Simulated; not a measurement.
BaIn₂Ir

Space group Cmcm.

```cif
data_structure
_symmetry_space_group_name_H-M 'P 1'
_symmetry_Int_Tables_number 1
_cell_length_a 4.4330
_cell_length_b 11.5130
_cell_length_c 8.0600
_cell_angle_alpha 90.000
_cell_angle_beta 90.000
_cell_angle_gamma 90.000
_cell_volume 411.36
loop_
_atom_site_label
_atom_site_type_symbol
_atom_site_fract_x
_atom_site_fract_y
_atom_site_fract_z
_atom_site_occupancy
Ba1 Ba 0.50000 0.55421 0.75000 1
Ba2 Ba 0.00000 0.05421 0.75000 1
Ba3 Ba 0.00000 0.94579 0.25000 1
Ba4 Ba 0.50000 0.44579 0.25000 1
In1 In 0.50000 0.83619 0.55497 1
In2 In 0.00000 0.33619 0.55497 1
In3 In 0.00000 0.66381 0.05497 1
In4 In 0.50000 0.16381 0.05497 1
In5 In 0.00000 0.66381 0.44503 1
In6 In 0.50000 0.16381 0.44503 1
In7 In 0.50000 0.83619 0.94503 1
In8 In 0.00000 0.33619 0.94503 1
Ir1 Ir 0.00000 0.78136 0.75000 1
Ir2 Ir 0.50000 0.28136 0.75000 1
Ir3 Ir 0.50000 0.71864 0.25000 1
Ir4 Ir 0.00000 0.21864 0.25000 1
```

Level of theory: DFT r2SCAN, scalar-relativistic, plane waves, PAW.

> What will a map of ρ − Σ ρ(atoms) show?

In–Ir (2.79 Å): Δρ is +0.04 e/Å³ at the midpoint. In–In (3.10 Å): Δρ is +0.009 e/Å³ at the midpoint. Ba–Ir (3.14 Å): Δρ is +0.02 e/Å³ at the midpoint. Ba–In (3.54 Å): Δρ is −0.005 e/Å³ at the midpoint. Over the whole cell, outside the masked cores, the largest gain, 0.08 e/Å³, lies 1.0 Å from an iridium nucleus, and the largest loss lies at the edge of the masked core of In. In all about 0.22 e an atom is rearranged against the free atoms. Bader charges: Ba +1.20, In +0.12 and Ir −1.44 e. Among metals such charges hang on how the charge between the atoms is shared out.

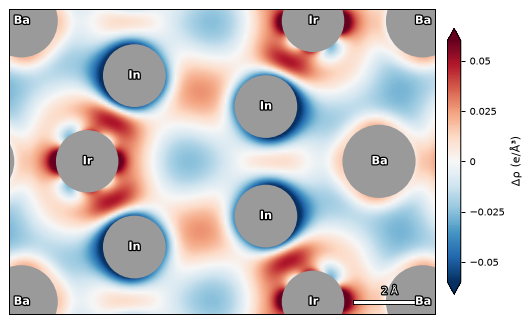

Computed deformation density: a map on the (100) plane of the conventional cell, with grey discs over the atomic cores.

Cores are masked to 1.0 Å (Ba), 0.9 Å (In) and 0.9 Å (Ir).

In a PAW calculation such maps are meaningful between the atoms, not at the nuclei.

Cost of the run: 3 min on 2 threads of Arm Neoverse N1, on a shared host, peak memory 1.3 GiB.
